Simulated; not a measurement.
# Band structure of HgSe

HgSe, cubic, space group F4̄3m (No. 216); a = 6.078 Å. The plot shows bands taken from a PBEsol calculation with spin–orbit coupling by the program (a plane-wave cutoff of 420 eV and 12 × 12 × 12 k-points). Zero is the Fermi level.

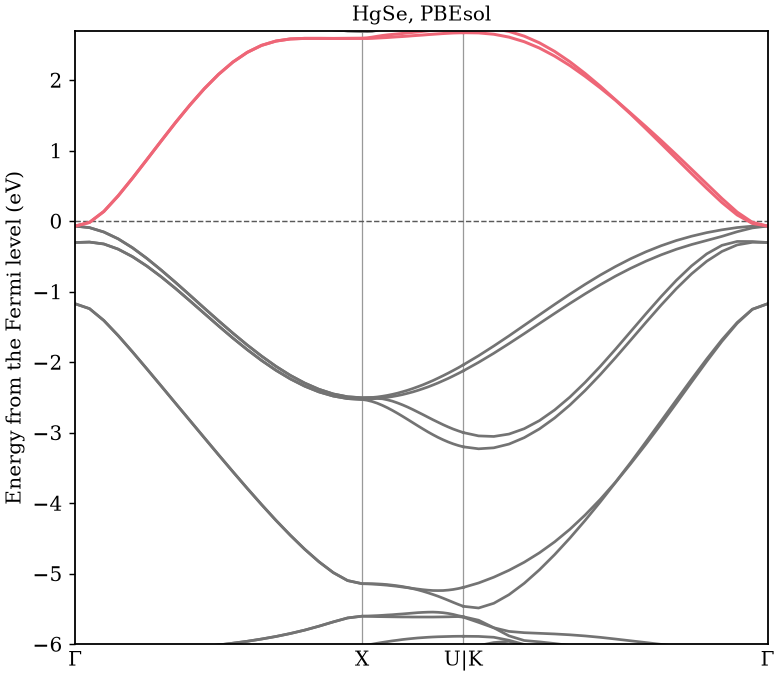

Two bands cross the Fermi level on these lines, so there is no gap. The lowest of them runs from −0.07 eV at Γ to 2.67 eV at U. Another, higher up, runs from −0.07 eV at Γ to 2.75 eV between K and Γ (about 5 % of the way from K).

Cost of the run (SCF and bands, PBEsol, spin-orbit, HgSe, 2 atoms, k-mesh 12×12×12, cutoff 420 eV): 19 s of wall time on 4 threads of AMD EPYC 7R43 (Zen 3), shared host.
